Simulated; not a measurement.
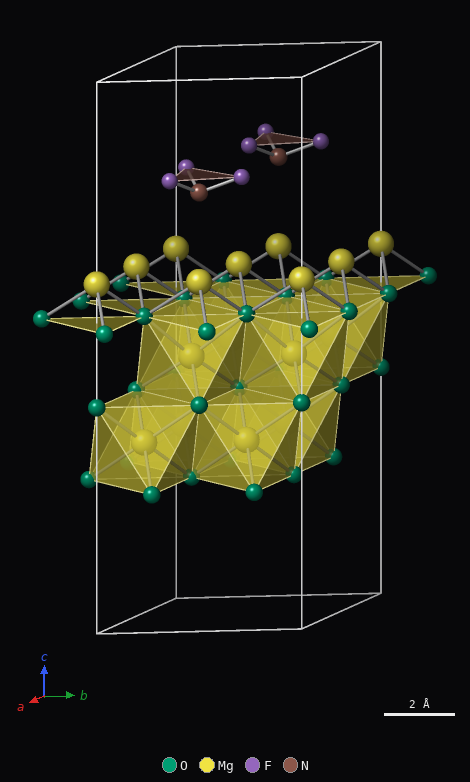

Fig. 1: The input geometry (polyhedral view of the cell of the calculation, with the vacuum cut short, seen slightly off an axis; polyhedra are completed across the faces of the cell). An atom can appear more than once, as a periodic image.

# Run report: Mg12NO12F3, geometry relaxation (part 1 of 4)

System: Mg12NO12F3 (slab, 28 atoms in the cell).
Method: DFT PBE+D3(BJ), scalar-relativistic, plane waves, PAW, no spin polarisation.

The structure derives from an entry of the Crystallography Open Database. The input holds or restrains some coordinates. Forces given for the steps count only the free coordinates. It belongs to a series of runs on one base structure; here: 1 NF3 a cell, flat, over a top Mg site.

**Input file**
```yaml
crystal:
  lattice:
    - [5.9506164682, 0.0, 0.0]
    - [-2.9753082341, 5.1533850297, 0.0]
    - [0.0, 0.0, 24.5818225009]
  atoms:
    - { symbol: O, position: [0.1666666667, 0.3333333333, 0.3254437298] }
    - { symbol: O, position: [0.1666666667, 0.8333333333, 0.3254437298] }
    - { symbol: O, position: [0.6666666667, 0.3333333333, 0.3254437298] }
    - { symbol: O, position: [0.6666666667, 0.8333333333, 0.3254437298] }
    - { symbol: Mg, position: [0.3333333333, 0.1666666667, 0.374856848] }
    - { symbol: Mg, position: [0.3333333333, 0.6666666667, 0.374856848] }
    - { symbol: Mg, position: [0.8333333333, 0.1666666667, 0.374856848] }
    - { symbol: Mg, position: [0.8333333333, 0.6666666667, 0.374856848] }
    - { symbol: O, position: [0.5, 0.5, 0.4242699662] }
    - { symbol: O, position: [0.5, 0.0, 0.4242699662] }
    - { symbol: O, position: [0.0, 0.5, 0.4242699662] }
    - { symbol: O, position: [0.0, 0.0, 0.4242699662] }
    - { symbol: Mg, position: [0.6666666667, 0.3333333333, 0.4698192251] }
    - { symbol: Mg, position: [0.6666666667, 0.8333333333, 0.4698192251] }
    - { symbol: Mg, position: [0.1666666667, 0.3333333333, 0.4698192251] }
    - { symbol: Mg, position: [0.1666666667, 0.8333333333, 0.4698192251] }
    - { symbol: O, position: [0.8333333333, 0.6666666667, 0.5251258311] }
    - { symbol: O, position: [0.8333333333, 0.1666666667, 0.5251258311] }
    - { symbol: O, position: [0.3333333333, 0.6666666667, 0.5251258311] }
    - { symbol: O, position: [0.3333333333, 0.1666666667, 0.5251258311] }
    - { symbol: Mg, position: [0.0, 0.5, 0.5712928624] }
    - { symbol: Mg, position: [0.0, 0.0, 0.5712928624] }
    - { symbol: Mg, position: [0.5, 0.5, 0.5712928624] }
    - { symbol: Mg, position: [0.5, 0.0, 0.5712928624] }
    - { symbol: F, position: [0.0836361876, 0.7392114045, 0.698561701] }
    - { symbol: "N", position: [0.0, 0.5, 0.6778756839] }
    - { symbol: F, position: [0.1555772891, 0.4163508711, 0.698561701] }
    - { symbol: F, position: [-0.2392134766, 0.3444377245, 0.698561701] }
basis:
  ecutwfc: 420
kpoints:
  mp_grid: { grid: [3, 3, 1] }
hamiltonian:
  xc: pbe
  dispersion: d3bj
scf:
  occupations: { method: gaussian, width: 0.05 }
output:
  forces: true
  eigenvalues: true
  write_density: true
  write_potential: true
  elf: true
  volumetric_format: npy
relax:
  adjacent_minimum: "off"
  f_tol: 0.04
  max_steps: 100
  constraints: [{ sites: [0, 1, 2, 3, 4, 5, 6, 7, 8, 9, 10, 11] }]
efield:
  axis: 3
  dipole_correction: true
  ramp_width: 0.04
```

Run as:
```bash
dft run input.yaml --threads 4 --pin off --max-ram 10240MiB --backend cpu --events-out ev --progress --plain --runs-dir out
```

**The program's output**
```
Warning: at least one further symmetry operation maps every atom of the structure, as the run holds it, onto an atom to within 1.98e-5 (fractional), and is not used: to satisfy it, and what else the atoms miss by up to 2.00e-5, twice crystal.symmetry.tolerance (1.0e-5), an atom would have to move by the tolerance or more, and atoms are only ever moved by less. The run uses 1 unitary operations. The run imposes no operation that its atoms and lattice do not hold. Figures that only the operations left out would make equal are not made equal, and some can differ by far more than the structure misses those operations by: interpolated phonon frequencies and what the tetrahedron methods give by atom among them (crystal.symmetry.tolerance lists what is known). If the more symmetric structure is meant (of a frozen-density pass: in the run whose state it reads), write the positions to more decimals or symmetrise them, or raise the tolerance above 1.10e-5 and check the number of symmetry operations that the run reports. If the atoms are displaced on purpose, the operation is rightly left out
Engine: dft, x86_64-unknown-linux-gnu
Pseudopotentials: kind: paw
Pseudopotential: O, paw, valence charge 6, recommended cutoff 420 eV (normal), O.paw
Pseudopotential: Mg, paw, valence charge 10, recommended cutoff 420 eV (normal), Mg.paw
Pseudopotential: F, paw, valence charge 7, recommended cutoff 420 eV (normal), F.paw
Pseudopotential: N, paw, valence charge 5, recommended cutoff 420 eV (normal), N.paw
Functional definition: PBE
  parameter kappa = 0.804
  parameter beta = 0.06672455060314922
  exchange = pbe_x(kappa = kappa, mu = beta*pi^2/3)
  correlation = pbe_c(beta = beta)
Crystal: 28 atoms, lattice volume = 753.822 Å³
Basis set: ecut = 420 eV, 14675 PW (Γ), exchange–correlation on 80×80×360 points (8 copies of the dense FFT grid, shifted against one another)
Bands: 137, of which v1, the nominal top of the filled ones, is band 109 counted from 1 (108 counted from 0)
Symmetry: 1 space group operations
k-points: 5 of 9 (time reversal used)
Non-local potential: O, projectors of the file, l = 0: 2, l = 1: 2, l = 2: 1
Non-local potential: Mg, projectors of the file, l = 0: 3, l = 1: 2, l = 2: 1
Non-local potential: F, projectors of the file, l = 0: 2, l = 1: 2, l = 2: 1
Non-local potential: N, projectors of the file, l = 0: 2, l = 1: 2, l = 2: 1
PAW form: soft (Blöchl's): semilocal exchange-correlation on the pseudo side does not see the compensation charge
PAW one-centre angular grid: O, 110 points (default); XC on 64 Gauss nodes
PAW one-centre angular grid: Mg, 110 points (default); XC on 64 Gauss nodes
PAW one-centre angular grid: F, 110 points (default); XC on 64 Gauss nodes
PAW one-centre angular grid: N, 110 points (default); XC on 64 Gauss nodes
Initial density: superposition of atomic densities (neutral atoms: chi_scale 0, normalization atom), corrected by the library's trained network
Initial wavefunctions: pseudopotential atomic-orbital guess
Functional: x = pbe(κ = 0.804, μ = 0.2195149727645171), c = pbe(β = 0.06672455060314922)
SCF iter   1: F=—  HF=-32717.243658 eV  |F-HF|=—  |Δ(HF+E_count)|=         —  Δρ=2.19e-2  dr2=4.53e1  ethr=1.77e-3  p=0.605 e·Å  D=1.45e-1 V/Å  ΔV_dip=-3.57 eV  dr2_dipole=2.11e1  V_vac-E_F(+/−)=6.00/9.58 eV  ⟨swp⟩=9.0  Hψ=3426  notcnv=0  defer=74
efield: sawtooth ramp at fractional position 0.9920 (placed from the atoms, in the widest stretch of the axis that holds none; the zero of the levels goes with the place), width 0.0400; the density the first Hamiltonian is built on has a dipole p = 0.605 e·Å; the dipole correction subtracts the counter field D = 1.45e-1 V/Å, which shifts the + side's vacuum level by -3.57 eV against the − side's; the planar-averaged density in the ramp window peaks in size at 2.9e-5 e/Å³
preconditioner: auto → LDOS  [insulator: Δε(μ)=0.258 eV  Ē_g=13.185 eV  σ=0.050 eV  W_gap=0.83  n_scr=136 (ndim 8)  ℏωp=14.6 eV  f_vac=0.569  D(μ)=9.42/eV (n_scr^D=52)  ε∞_Penn≈2.2  β→1.0]
SCF iter   2: F=—  HF=-32973.690396 eV  |F-HF|=—  |Δ(HF+E_count)|=    2.56e2  Δρ=2.88e-1  dr2=1.26e4  ethr=1.77e-3  p=3.801 e·Å  D=9.12e-1 V/Å  ΔV_dip=-22.43 eV  dr2_dipole=1.18e4  V_vac-E_F(+/−)=-5.18/17.24 eV  ⟨swp⟩=10.8  Hψ=2584  notcnv=0  defer=116  recentre
SCF iter   3: F=—  HF=-32716.441587 eV  |F-HF|=—  |Δ(HF+E_count)|=    2.57e2  Δρ=1.74e-2  dr2=3.29e1  ethr=1.77e-3  p=0.652 e·Å  D=1.57e-1 V/Å  ΔV_dip=-3.85 eV  dr2_dipole=1.57e1  V_vac-E_F(+/−)=5.63/9.48 eV  ⟨swp⟩=5.4  Hψ=2182  notcnv=0  defer=101
SCF iter   4: F=—  HF=-32715.881127 eV  |F-HF|=—  |Δ(HF+E_count)|=   5.60e-1  Δρ=9.66e-3  dr2=1.04e1  ethr=1.77e-3  p=0.581 e·Å  D=1.40e-1 V/Å  ΔV_dip=-3.43 eV  dr2_dipole=5.84e0  V_vac-E_F(+/−)=6.32/9.76 eV  ⟨swp⟩=2.0  Hψ=801  notcnv=0  defer=102
SCF iter   5: F=—  HF=-32715.606093 eV  |F-HF|=—  |Δ(HF+E_count)|=   2.75e-1  Δρ=1.14e-2  dr2=6.40e0  ethr=1.77e-3  p=0.523 e·Å  D=1.26e-1 V/Å  ΔV_dip=-3.09 eV  dr2_dipole=1.18e0  V_vac-E_F(+/−)=6.90/10.01 eV  ⟨swp⟩=2.0  Hψ=806  notcnv=0  defer=114
SCF iter   6: F=—  HF=-32715.664681 eV  |F-HF|=—  |Δ(HF+E_count)|=   5.86e-2  Δρ=9.80e-3  dr2=9.30e0  ethr=1.77e-3  p=0.509 e·Å  D=1.22e-1 V/Å  ΔV_dip=-3.00 eV  dr2_dipole=5.55e0  V_vac-E_F(+/−)=6.93/9.94 eV  ⟨swp⟩=1.4  Hψ=620  notcnv=0  defer=114
SCF iter   7: F=—  HF=-32715.617174 eV  |F-HF|=—  |Δ(HF+E_count)|=   4.75e-2  Δρ=1.31e-2  dr2=1.01e1  ethr=1.77e-3  p=0.535 e·Å  D=1.28e-1 V/Å  ΔV_dip=-3.15 eV  dr2_dipole=2.38e0  V_vac-E_F(+/−)=6.89/10.06 eV  ⟨swp⟩=3.8  Hψ=1001  notcnv=0  defer=110
SCF iter   8: F=—  HF=-32715.582400 eV  |F-HF|=—  |Δ(HF+E_count)|=   3.48e-2  Δρ=1.20e-2  dr2=8.45e0  ethr=1.77e-3  p=0.541 e·Å  D=1.30e-1 V/Å  ΔV_dip=-3.19 eV  dr2_dipole=1.90e0  V_vac-E_F(+/−)=6.86/10.07 eV  ⟨swp⟩=1.8  Hψ=629  notcnv=0  defer=110
SCF iter   9: F=—  HF=-32715.505946 eV  |F-HF|=—  |Δ(HF+E_count)|=   7.65e-2  Δρ=3.01e-3  dr2=4.23e-1  ethr=1.77e-3  p=0.560 e·Å  D=1.34e-1 V/Å  ΔV_dip=-3.30 eV  dr2_dipole=3.87e-2  V_vac-E_F(+/−)=6.72/10.05 eV  ⟨swp⟩=1.6  Hψ=589  notcnv=0  defer=110
SCF iter  10: F=—  HF=-32715.495601 eV  |F-HF|=—  |Δ(HF+E_count)|=   1.03e-2  Δρ=7.42e-3  dr2=2.92e0  ethr=1.94e-4  p=0.596 e·Å  D=1.43e-1 V/Å  ΔV_dip=-3.51 eV  dr2_dipole=4.27e-1  V_vac-E_F(+/−)=6.52/10.05 eV  ⟨swp⟩=2.6  Hψ=708  notcnv=0  defer=110  recentre
SCF iter  11: F=—  HF=-32715.479310 eV  |F-HF|=—  |Δ(HF+E_count)|=   1.63e-2  Δρ=2.24e-3  dr2=2.72e-1  ethr=1.94e-4  p=0.595 e·Å  D=1.43e-1 V/Å  ΔV_dip=-3.51 eV  dr2_dipole=1.06e-1  V_vac-E_F(+/−)=6.50/10.03 eV  ⟨swp⟩=1.0  Hψ=790  notcnv=0  defer=110
SCF iter  12: F=—  HF=-32715.427135 eV  |F-HF|=—  |Δ(HF+E_count)|=   5.22e-2  Δρ=5.75e-3  dr2=1.58e0  ethr=1.25e-4  p=0.702 e·Å  D=1.69e-1 V/Å  ΔV_dip=-4.14 eV  dr2_dipole=2.08e-1  V_vac-E_F(+/−)=5.90/10.06 eV  ⟨swp⟩=3.2  Hψ=798  notcnv=0  defer=110  recentre
SCF iter  13: F=—  HF=-32715.427552 eV  |F-HF|=—  |Δ(HF+E_count)|=   4.18e-4  Δρ=2.07e-3  dr2=5.59e-1  ethr=1.25e-4  p=0.692 e·Å  D=1.66e-1 V/Å  ΔV_dip=-4.09 eV  dr2_dipole=5.05e-1  V_vac-E_F(+/−)=5.94/10.04 eV  ⟨swp⟩=2.0  Hψ=798  notcnv=0  defer=110
SCF iter  14: F=—  HF=-32715.385071 eV  |F-HF|=—  |Δ(HF+E_count)|=   4.25e-2  Δρ=1.52e-3  dr2=1.77e-1  ethr=1.25e-4  p=0.782 e·Å  D=1.88e-1 V/Å  ΔV_dip=-4.62 eV  dr2_dipole=1.67e-1  V_vac-E_F(+/−)=5.45/10.08 eV  ⟨swp⟩=2.4  Hψ=679  notcnv=0  defer=110
SCF iter  15: F=—  HF=-32715.325901 eV  |F-HF|=—  |Δ(HF+E_count)|=   5.92e-2  Δρ=1.79e-3  dr2=1.69e-1  ethr=8.14e-5  p=1.066 e·Å  D=2.56e-1 V/Å  ΔV_dip=-6.29 eV  dr2_dipole=3.44e-2  V_vac-E_F(+/−)=3.79/10.09 eV  ⟨swp⟩=2.8  Hψ=1052  notcnv=0  defer=113
SCF iter  16: F=—  HF=-32715.326849 eV  |F-HF|=—  |Δ(HF+E_count)|=   9.49e-4  Δρ=1.46e-3  dr2=4.73e-2  ethr=7.76e-5  p=1.086 e·Å  D=2.61e-1 V/Å  ΔV_dip=-6.41 eV  dr2_dipole=3.40e-3  V_vac-E_F(+/−)=3.67/10.08 eV  ⟨swp⟩=2.0  Hψ=582  notcnv=0  defer=113
SCF iter  17: F=—  HF=-32715.324732 eV  |F-HF|=—  |Δ(HF+E_count)|=   2.12e-3  Δρ=1.32e-3  dr2=3.37e-2  ethr=2.17e-5  p=1.101 e·Å  D=2.64e-1 V/Å  ΔV_dip=-6.50 eV  dr2_dipole=4.90e-3  V_vac-E_F(+/−)=3.57/10.07 eV  ⟨swp⟩=2.0  Hψ=777  notcnv=0  defer=113
SCF iter  18: F=—  HF=-32715.323072 eV  |F-HF|=—  |Δ(HF+E_count)|=   1.66e-3  Δρ=6.30e-4  dr2=1.36e-2  ethr=1.55e-5  p=1.119 e·Å  D=2.69e-1 V/Å  ΔV_dip=-6.61 eV  dr2_dipole=3.32e-3  V_vac-E_F(+/−)=3.46/10.07 eV  ⟨swp⟩=2.0  Hψ=755  notcnv=0  defer=113
SCF iter  19: F=—  HF=-32715.322758 eV  |F-HF|=—  |Δ(HF+E_count)|=   3.14e-4  Δρ=2.94e-4  dr2=8.20e-4  ethr=6.22e-6  p=1.124 e·Å  D=2.70e-1 V/Å  ΔV_dip=-6.63 eV  dr2_dipole=1.26e-5  V_vac-E_F(+/−)=3.44/10.07 eV  ⟨swp⟩=2.0  Hψ=867  notcnv=0  defer=113
SCF iter  20: F=—  HF=-32715.323065 eV  |F-HF|=—  |Δ(HF+E_count)|=   3.08e-4  Δρ=2.01e-4  dr2=4.42e-4  ethr=3.76e-7  p=1.123 e·Å  D=2.70e-1 V/Å  ΔV_dip=-6.63 eV  dr2_dipole=6.64e-5  V_vac-E_F(+/−)=3.44/10.07 eV  ⟨swp⟩=2.8  Hψ=901  notcnv=0  defer=113
SCF iter  21: F=—  HF=-32715.323204 eV  |F-HF|=—  |Δ(HF+E_count)|=   1.38e-4  Δρ=1.41e-4  dr2=1.92e-4  ethr=2.03e-7  p=1.125 e·Å  D=2.70e-1 V/Å  ΔV_dip=-6.64 eV  dr2_dipole=1.71e-5  V_vac-E_F(+/−)=3.43/10.07 eV  ⟨swp⟩=2.4  Hψ=820  notcnv=0  defer=113
SCF iter  22: F=—  HF=-32715.323269 eV  |F-HF|=—  |Δ(HF+E_count)|=   6.55e-5  Δρ=6.92e-5  dr2=4.54e-5  ethr=8.78e-8  p=1.124 e·Å  D=2.70e-1 V/Å  ΔV_dip=-6.63 eV  dr2_dipole=4.87e-7  V_vac-E_F(+/−)=3.43/10.07 eV  ⟨swp⟩=2.2  Hψ=795  notcnv=0  defer=113
SCF iter  23: F=-32715.323277 eV  HF=-32715.323279 eV  |F-HF|=2.75e-6  |Δ(HF+E_count)|=   1.02e-5  Δρ=4.88e-5  dr2=2.17e-5  ethr=1.83e-8  p=1.125 e·Å  D=2.70e-1 V/Å  ΔV_dip=-6.64 eV  dr2_dipole=1.61e-7  V_vac-E_F(+/−)=3.43/10.07 eV  ⟨swp⟩=31.0  Hψ=8662  notcnv=0
SCF 1 converged in 23 iterations: F = -32715.323277 eV  dr2 = 2.17e-5
  greatest PAW one-centre occupation: 1.000 electrons in one spin orbital (limit 2), on the Mg atom at site 14 (counted from 0), in its partial waves of l = 0
relax step   1: F+E_penalty+E_count = -32715.32327659 eV  Δ(F+E_penalty+E_count) = +0.000e0 eV  max|allowed force component| = 3.635e0 eV/Å  Δτ_max = 0.0000 Å  (23 SCF iters, dr2 threshold 4.00e-5 eV, accepted)
Initial density: handed on by an earlier stage of this run
Initial wavefunctions: those handed on with the density
iter 1 solved again at ethr=1.77e-3 eV; its pass at ethr=3.10e-3 eV (dr2=3.86e0 eV) is discarded
```

The PBE+D3(BJ) relaxation behind this (28 atoms in its input) took 2 min of wall time on 4 threads of Intel Xeon 6975P-C (Granite Rapids), with a peak memory of 2.2 GiB. The host was shared with other jobs. The program was a development build.
